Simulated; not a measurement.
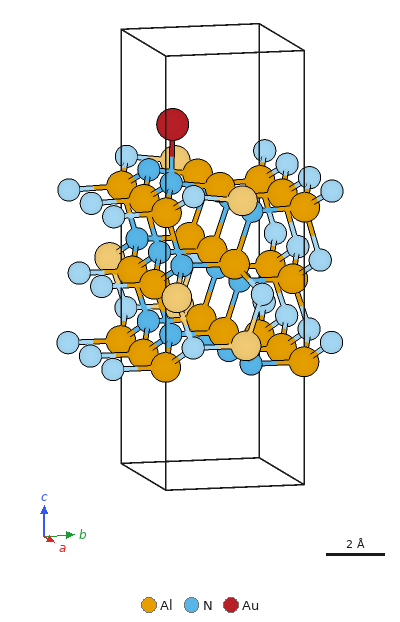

Figure 1. The starting structure (ball-and-stick view of the cell of the calculation, with the vacuum cut short, seen slightly off an axis; neighbours outside the cell are drawn fainter). An atom can appear more than once, as a periodic image.

## Geometry relaxation of Al₁₂AuN₁₂ (part 1 of 4)

Al₁₂AuN₁₂ (slab, 25 atoms in the cell), computed with DFT PBE+D3(BJ), scalar-relativistic, plane waves, PAW, spin-polarised.

The structure derives from an entry of the Crystallography Open Database. The input holds or restrains some coordinates. Forces given for the steps count only the free coordinates. It belongs to a series of runs on one base structure; here: Au put near a top N site.

Log:
```
Engine: dft, x86_64-unknown-linux-gnu
Pseudopotentials: kind: paw
Pseudopotential: Al, paw, valence charge 3, recommended cutoff 420 eV (normal), Al.paw
Pseudopotential: N, paw, valence charge 5, recommended cutoff 420 eV (normal), N.paw
Pseudopotential: Au, paw, valence charge 19, recommended cutoff 420 eV (normal), Au.paw
Functional definition: PBE
  parameter kappa = 0.804
  parameter beta = 0.06672455060314922
  exchange = pbe_x(kappa = kappa, mu = beta*pi^2/3)
  correlation = pbe_c(beta = beta)
Crystal: 25 atoms, lattice volume = 782.826 Å³
Basis set: ecut = 420 eV, 15353 PW (Γ), exchange–correlation on 90×72×360 points (8 copies of the dense FFT grid, shifted against one another)
Bands: 83, of which v1, the nominal top of the filled ones, is band 58 counted from 1 (57 counted from 0)
Symmetry: 1 space group operations
k-points: 16 of 30 (time reversal used)
Non-local potential: Al, projectors of the file, l = 0: 2, l = 1: 2, l = 2: 1
Non-local potential: N, projectors of the file, l = 0: 2, l = 1: 2, l = 2: 1
Non-local potential: Au, projectors of the file, l = 0: 3, l = 1: 2, l = 2: 2, l = 3: 1
PAW form: soft (Blöchl's): semilocal exchange-correlation on the pseudo side does not see the compensation charge
PAW one-centre angular grid: Al, 110 points (default); XC on 64 Gauss nodes
PAW one-centre angular grid: N, 110 points (default); XC on 64 Gauss nodes
PAW one-centre angular grid: Au, 590 points (default); XC on 64 Gauss nodes
Initial density: superposition of atomic densities (neutral atoms: chi_scale 0, normalization atom)
Starting moments: Σ|m| = 1 μB on 1 of 25 sites
Initial wavefunctions: pseudopotential atomic-orbital guess
Functional: x = pbe(κ = 0.804, μ = 0.2195149727645171), c = pbe(β = 0.06672455060314922)
SCF iter   1: F=—  HF=-24270.058007 eV  |F-HF|=—  |Δ(HF+E_count)|=         —  Δρ=5.53e-2 (↑5.53e-2 ↓5.32e-2)  dr2=1.34e2  dr2_m=4.43e-1  M=0.105 μB ∫|m|=0.258 μB  β_m=0.30  ethr=3.10e-3  p=-0.000 e·Å  D=-6.63e-7 V/Å  ΔV_dip=0.00 eV  dr2_dipole=3.53e0  V_vac-E_F(+/−)=6.01/6.01 eV  ⟨swp⟩=8.7  Hψ=13910  notcnv=0  defer=229
efield: sawtooth ramp at fractional position 0.9807 (placed from the atoms, in the widest stretch of the axis that holds none; the zero of the levels goes with the place), width 0.0400; the density the first Hamiltonian is built on has a dipole p = -0.000 e·Å; the dipole correction subtracts the counter field D = -6.63e-7 V/Å, which shifts the + side's vacuum level by +0.00 eV against the − side's; the planar-averaged density in the ramp window peaks in size at 1.5e-6 e/Å³
preconditioner: auto → Resta (q_TF=auto, 1.982 Å⁻¹)  ε∞=2.3  [insulator: Δε(μ)=0.070 eV  Ē_g=10.964 eV  σ=0.050 eV  W_gap=0.54  n_scr=102 (ndim 8)  ℏωp=12.4 eV  f_vac=0.555  D(μ)=3.07/eV (n_scr^D=6)  ε∞_Penn≈2.3  vacuum switching on, ρ_ref=8.7e-3 e/Å³]
spin=Collinear: Resta preconditioning applied to the charge; magnetization (m = ρ↑ − ρ↓) channel mixes plain (no charge-response kernel on spin).
SCF iter   2: F=—  HF=-24240.445518 eV  |F-HF|=—  |Δ(HF+E_count)|=    2.96e1  Δρ=2.32e-2 (↑2.01e-2 ↓2.32e-2)  dr2=4.16e1  dr2_m=2.91e-1  M=0.003 μB ∫|m|=0.075 μB  β_m=0.30  ethr=3.10e-3  p=0.813 e·Å  D=1.88e-1 V/Å  ΔV_dip=-4.75 eV  dr2_dipole=1.81e1  V_vac-E_F(+/−)=3.55/8.30 eV  ⟨swp⟩=6.7  Hψ=7132  notcnv=0  defer=592  κ⁻¹=1.0e0(r=1)
preconditioner: auto → LDOS  [metal: Δε(μ)=0.004 eV  Ē_g=11.974 eV  σ=0.050 eV  W_gap=0.04  n_scr=102 (ndim 8)  ℏωp=13.7 eV  f_vac=0.560  D(μ)=12.75/eV (n_scr^D=72)]
spin=Collinear: LDOS preconditioning applied to the charge; magnetization (m = ρ↑ − ρ↓) channel mixes plain (no charge-response kernel on spin).
SCF iter   3: F=—  HF=-24238.881403 eV  |F-HF|=—  |Δ(HF+E_count)|=    1.56e0  Δρ=1.84e-2 (↑1.84e-2 ↓1.68e-2)  dr2=2.96e1  dr2_m=1.35e-1  M=0.008 μB ∫|m|=0.104 μB  β_m=0.30  ethr=3.10e-3  p=-0.278 e·Å  D=-6.43e-2 V/Å  ΔV_dip=1.63 eV  dr2_dipole=9.01e0  V_vac-E_F(+/−)=6.36/4.74 eV  ⟨swp⟩=4.4  Hψ=5193  notcnv=0  defer=598  κ⁻¹=1.3e-1(r=2)
SCF iter   4: F=—  HF=-24234.805901 eV  |F-HF|=—  |Δ(HF+E_count)|=    4.08e0  Δρ=9.50e-3 (↑9.36e-3 ↓9.50e-3)  dr2=2.96e0  dr2_m=6.15e-2  M=0.216 μB ∫|m|=0.222 μB  β_m=0.30  ethr=3.10e-3  p=0.163 e·Å  D=3.76e-2 V/Å  ΔV_dip=-0.95 eV  dr2_dipole=3.35e-1  V_vac-E_F(+/−)=4.51/5.46 eV  ⟨swp⟩=3.2  Hψ=4826  notcnv=0  defer=670  κ⁻¹=6.3e-3(r=3)
SCF iter   5: F=—  HF=-24234.249892 eV  |F-HF|=—  |Δ(HF+E_count)|=   5.56e-1  Δρ=6.67e-3 (↑6.49e-3 ↓6.67e-3)  dr2=6.84e-1  dr2_m=3.16e-2  M=0.294 μB ∫|m|=0.309 μB  β_m=0.30  ethr=2.57e-3  p=-0.101 e·Å  D=-2.34e-2 V/Å  ΔV_dip=0.59 eV  dr2_dipole=1.15e-2  V_vac-E_F(+/−)=4.49/3.90 eV  ⟨swp⟩=2.7  Hψ=3458  notcnv=0  defer=670  κ⁻¹=4.0e-3(r=4)
SCF iter   6: F=—  HF=-24234.161946 eV  |F-HF|=—  |Δ(HF+E_count)|=   8.79e-2  Δρ=3.67e-3 (↑3.49e-3 ↓3.67e-3)  dr2=2.01e-1  dr2_m=1.81e-2  M=0.375 μB ∫|m|=0.400 μB  β_m=0.30  ethr=5.95e-4  p=-0.130 e·Å  D=-3.01e-2 V/Å  ΔV_dip=0.76 eV  dr2_dipole=1.40e-3  V_vac-E_F(+/−)=4.49/3.73 eV  ⟨swp⟩=2.8  Hψ=3575  notcnv=0  defer=660  κ⁻¹=3.0e-4(r=5)
SCF iter   7: F=—  HF=-24234.151987 eV  |F-HF|=—  |Δ(HF+E_count)|=   9.96e-3  Δρ=1.54e-3 (↑1.45e-3 ↓1.54e-3)  dr2=1.44e-2  dr2_m=1.37e-2  M=0.470 μB ∫|m|=0.508 μB  β_m=0.30  ethr=1.74e-4  p=-0.158 e·Å  D=-3.65e-2 V/Å  ΔV_dip=0.92 eV  dr2_dipole=3.76e-3  V_vac-E_F(+/−)=4.48/3.55 eV  ⟨swp⟩=2.7  Hψ=3770  notcnv=0  defer=660  κ⁻¹=1.6e-5(r=6)
SCF iter   8: F=—  HF=-24234.163463 eV  |F-HF|=—  |Δ(HF+E_count)|=   1.15e-2  Δρ=1.53e-3 (↑1.26e-3 ↓1.53e-3)  dr2=5.38e-3  dr2_m=1.29e-2  M=0.571 μB ∫|m|=0.622 μB  β_m=1.00  ethr=1.26e-5  p=-0.169 e·Å  D=-3.90e-2 V/Å  ΔV_dip=0.99 eV  dr2_dipole=1.53e-4  V_vac-E_F(+/−)=4.50/3.51 eV  ⟨swp⟩=2.3  Hψ=3210  notcnv=0  defer=654  κ⁻¹=4.4e-6(r=7)
SCF iter   9: F=—  HF=-24234.203505 eV  |F-HF|=—  |Δ(HF+E_count)|=   4.00e-2  Δρ=1.30e-3 (↑1.30e-3 ↓1.12e-3)  dr2=2.01e-2  dr2_m=1.02e-2  M=0.808 μB ∫|m|=0.877 μB  β_m=1.00  ethr=4.68e-6  p=-0.165 e·Å  D=-3.81e-2 V/Å  ΔV_dip=0.96 eV  dr2_dipole=1.38e-2  V_vac-E_F(+/−)=4.52/3.56 eV  ⟨swp⟩=3.5  Hψ=5009  notcnv=0  defer=650  κ⁻¹=2.0e-6(r=8)
SCF iter  10: F=—  HF=-24234.225219 eV  |F-HF|=—  |Δ(HF+E_count)|=   2.17e-2  Δρ=9.28e-4 (↑9.28e-4 ↓5.07e-4)  dr2=6.80e-2  dr2_m=2.81e-3  M=0.928 μB ∫|m|=0.984 μB  β_m=1.00  ethr=4.68e-6  p=-0.171 e·Å  D=-3.95e-2 V/Å  ΔV_dip=1.00 eV  dr2_dipole=4.54e-2  V_vac-E_F(+/−)=4.58/3.58 eV  ⟨swp⟩=3.0  Hψ=4425  notcnv=0  defer=650  κ⁻¹=6.7e-7(r=8)
SCF iter  11: F=—  HF=-24234.235584 eV  |F-HF|=—  |Δ(HF+E_count)|=   1.04e-2  Δρ=7.42e-4 (↑7.42e-4 ↓3.83e-4)  dr2=1.08e-1  dr2_m=4.81e-4  M=0.938 μB ∫|m|=1.004 μB  β_m=1.20  ethr=4.68e-6  p=-0.158 e·Å  D=-3.66e-2 V/Å  ΔV_dip=0.92 eV  dr2_dipole=7.04e-2  V_vac-E_F(+/−)=4.60/3.68 eV  ⟨swp⟩=2.5  Hψ=4336  notcnv=0  defer=650
Mixer restart at iter 11: flushing history
spin-set hold released at iteration 11 (site moments contracting): the magnetisation degrees of freedom join the quasi-Newton model from the next iteration; the mixer history was flushed
SCF iter  12: F=—  HF=-24234.227916 eV  |F-HF|=—  |Δ(HF+E_count)|=   7.67e-3  Δρ=4.57e-4 (↑4.40e-4 ↓4.57e-4)  dr2=8.45e-2  dr2_m=8.27e-6  M=0.937 μB ∫|m|=1.012 μB  β_m=0.65  ethr=4.68e-6  p=-0.171 e·Å  D=-3.96e-2 V/Å  ΔV_dip=1.00 eV  dr2_dipole=5.56e-2  V_vac-E_F(+/−)=4.65/3.65 eV  ⟨swp⟩=2.6  Hψ=3311  notcnv=0  defer=650
density mixer auto → msr1: gapped (density of states about μ 0.24 of a free-electron gas's, 102 screened modes)
SCF iter  13: F=—  HF=-24234.197278 eV  |F-HF|=—  |Δ(HF+E_count)|=   3.06e-2  Δρ=8.93e-4 (↑8.93e-4 ↓7.20e-4)  dr2=1.37e-2  dr2_m=3.97e-3  M=0.866 μB ∫|m|=0.956 μB  β_m=0.68  ethr=4.68e-6  p=-0.234 e·Å  D=-5.41e-2 V/Å  ΔV_dip=1.37 eV  dr2_dipole=5.87e-3  V_vac-E_F(+/−)=4.81/3.44 eV  ⟨swp⟩=3.8  Hψ=4953  notcnv=0  defer=653
SCF iter  14: F=—  HF=-24234.219443 eV  |F-HF|=—  |Δ(HF+E_count)|=   2.22e-2  Δρ=4.03e-4 (↑4.03e-4 ↓3.37e-4)  dr2=2.15e-3  dr2_m=5.62e-4  M=0.886 μB ∫|m|=0.951 μB  β_m=0.61  ethr=4.68e-6  p=-0.220 e·Å  D=-5.09e-2 V/Å  ΔV_dip=1.29 eV  dr2_dipole=1.83e-7  V_vac-E_F(+/−)=4.75/3.47 eV  ⟨swp⟩=3.3  Hψ=5589  notcnv=0  defer=653
SCF iter  15: F=—  HF=-24234.222965 eV  |F-HF|=—  |Δ(HF+E_count)|=   3.52e-3  Δρ=9.54e-5 (↑9.02e-5 ↓9.54e-5)  dr2=7.47e-4  dr2_m=2.36e-5  M=0.887 μB ∫|m|=0.945 μB  β_m=0.61  ethr=1.87e-6  p=-0.213 e·Å  D=-4.92e-2 V/Å  ΔV_dip=1.24 eV  dr2_dipole=3.98e-4  V_vac-E_F(+/−)=4.72/3.47 eV  ⟨swp⟩=3.0  Hψ=4566  notcnv=0  defer=653
SCF iter  16: F=—  HF=-24234.223067 eV  |F-HF|=—  |Δ(HF+E_count)|=   1.02e-4  Δρ=5.58e-5 (↑5.58e-5 ↓4.99e-5)  dr2=9.36e-5  dr2_m=4.42e-6  M=0.876 μB ∫|m|=0.935 μB  β_m=0.55  ethr=6.50e-7  p=-0.214 e·Å  D=-4.94e-2 V/Å  ΔV_dip=1.25 eV  dr2_dipole=7.87e-6  V_vac-E_F(+/−)=4.72/3.47 eV  ⟨swp⟩=2.0  Hψ=3525  notcnv=0  defer=653
SCF iter  17: F=—  HF=-24234.223074 eV  |F-HF|=—  |Δ(HF+E_count)|=   6.22e-6  Δρ=2.89e-5 (↑2.89e-5 ↓2.27e-5)  dr2=4.54e-5  dr2_m=1.29e-6  M=0.876 μB ∫|m|=0.934 μB  β_m=0.54  ethr=8.14e-8  p=-0.214 e·Å  D=-4.95e-2 V/Å  ΔV_dip=1.25 eV  dr2_dipole=1.95e-5  V_vac-E_F(+/−)=4.72/3.46 eV  ⟨swp⟩=2.1  Hψ=3481  notcnv=0  defer=653
iter 18 did not close the SCF: its close was put off for a magnetic moment that had not settled (scf_convergence_deferred on its scf_iter line)
SCF iter  18: F=-24234.223075 eV  HF=-24234.223079 eV  |F-HF|=4.20e-6  |Δ(HF+E_count)|=   5.44e-6  Δρ=1.07e-5 (↑1.07e-5 ↓9.87e-6)  dr2=7.09e-6  dr2_m=1.92e-7  M=0.878 μB ∫|m|=0.935 μB  β_m=0.55  ethr=8.70e-9  p=-0.214 e·Å  D=-4.94e-2 V/Å  ΔV_dip=1.25 eV  dr2_dipole=3.12e-6  V_vac-E_F(+/−)=4.71/3.47 eV  ⟨swp⟩=37.6  Hψ=38287  notcnv=0
iter 19 did not close the SCF: its close was put off for a magnetic moment that had not settled (scf_convergence_deferred on its scf_iter line)
SCF iter  19: F=-24234.223082 eV  HF=-24234.223082 eV  |F-HF|=4.55e-7  |Δ(HF+E_count)|=   2.63e-6  Δρ=5.19e-6 (↑5.19e-6 ↓4.50e-6)  dr2=1.15e-6  dr2_m=4.27e-8  M=0.878 μB ∫|m|=0.935 μB  β_m=0.57  ethr=6.17e-9  p=-0.214 e·Å  D=-4.94e-2 V/Å  ΔV_dip=1.25 eV  dr2_dipole=3.88e-7  V_vac-E_F(+/−)=4.72/3.47 eV  ⟨swp⟩=17.6  Hψ=23276  notcnv=0
SCF iter  20: F=-24234.223083 eV  HF=-24234.223083 eV  |F-HF|=3.89e-7  |Δ(HF+E_count)|=   1.20e-6  Δρ=2.67e-6 (↑2.67e-6 ↓2.37e-6)  dr2=6.18e-7  dr2_m=1.23e-8  M=0.878 μB ∫|m|=0.935 μB  ethr=1.00e-9  p=-0.214 e·Å  D=-4.95e-2 V/Å  ΔV_dip=1.25 eV  dr2_dipole=3.07e-7  V_vac-E_F(+/−)=4.72/3.47 eV  ⟨swp⟩=16.0  Hψ=22459  notcnv=0
SCF 1 converged in 20 iterations: F = -24234.223083 eV  dr2 = 6.18e-7
  greatest PAW one-centre occupation: 1.000 electrons in one spin orbital (limit 2), on the Au atom at site 24 (counted from 0), in its partial waves of l = 0
relax step   1: F+E_penalty+E_count = -24234.22308257 eV  Δ(F+E_penalty+E_count) = +0.000e0 eV  max|allowed force component| = 1.184e0 eV/Å  Δτ_max = 0.0000 Å  (20 SCF iters, dr2 threshold 1.00e-5 eV, accepted)
Initial density: handed on by an earlier stage of this run
Starting moments: Σ|m| = 1 μB on 1 of 25 sites; this step starts from the density that it was given
Initial wavefunctions: those handed on with the density
iter 1 solved again at ethr=1.18e-4 eV; its pass at ethr=3.10e-3 eV (dr2=1.36e-1 eV) is discarded
```

Time and hardware: the PBE+D3(BJ) relaxation behind this (25 atoms in its input) took 7.9 min on 4 threads of Intel Xeon Platinum 8488C (Sapphire Rapids), with a peak memory of 2.8 GiB. Command: `dft run input.yaml --threads 4 --pin off --max-ram 10240MiB --backend cpu --events-out ev --progress --plain --runs-dir out`. The host was shared, and the program was a development build.
